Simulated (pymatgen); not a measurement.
# MgMn₂O₄ seen with X-rays and with neutrons

MgMn₂O₄, triclinic, space group P1 (No. 1), a = 3.044 Å, b = 5.342 Å, c = 5.685 Å, α = 98.0°, β = 100.6° and γ = 91.7° (computed by DFT). Both patterns were computed from this one structure by kinematic theory, for Co Kα radiation (1.7903 Å) and neutrons of 2.0775 Å (nuclear scattering alone). The axis d doesn’t depend on the wavelength, so lines of the same planes stand at the same place.

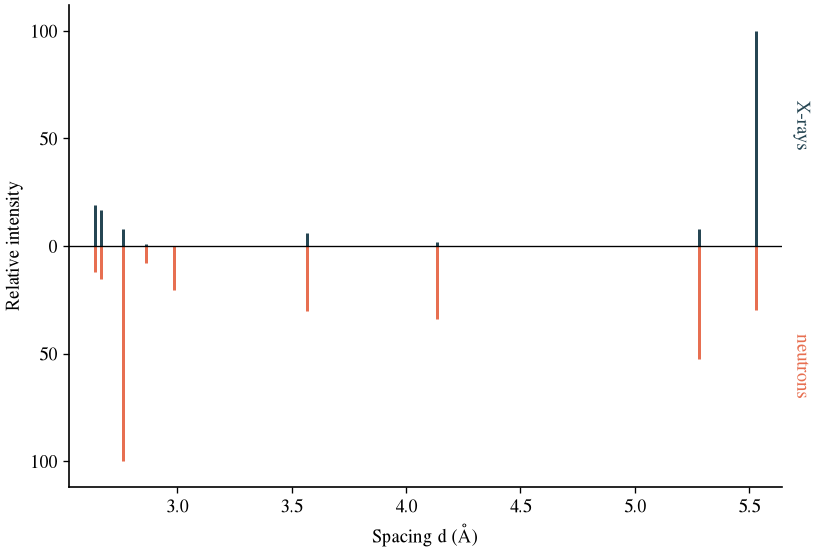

In the range that both cover, (001) (d = 5.527 Å) is the strongest line with X-rays and (002) (d = 2.764 Å) with neutrons. (002) goes from 8 % with X-rays to 100 % with neutrons. (001) goes from 100 % with X-rays to 30 % with neutrons. X-rays scatter from electrons, so Mn with 25 of them outweighs O with 8, and the atoms' scattering falls off towards small d. Neutrons scatter from nuclei, without such a fall-off, and with scattering lengths that have nothing to do with the number of electrons: −3.7 fm for Mn, 5.4 fm for Mg and 5.8 fm for O. The negative sign of Mn means a phase opposite to that of the other nuclei. Both patterns are scaled to their strongest line in the range shown; lines under about 0.5 % are missing. The run says nothing on whether this crystal structure is the stable one.

Run times and hardware (pymatgen, MgMn2O4), all on 1 thread of Arm Neoverse V1, shared host:

| run | wall time |
| --- | --- |
| X-ray powder pattern | 1.5 s |
| neutron powder pattern | 1.4 s |
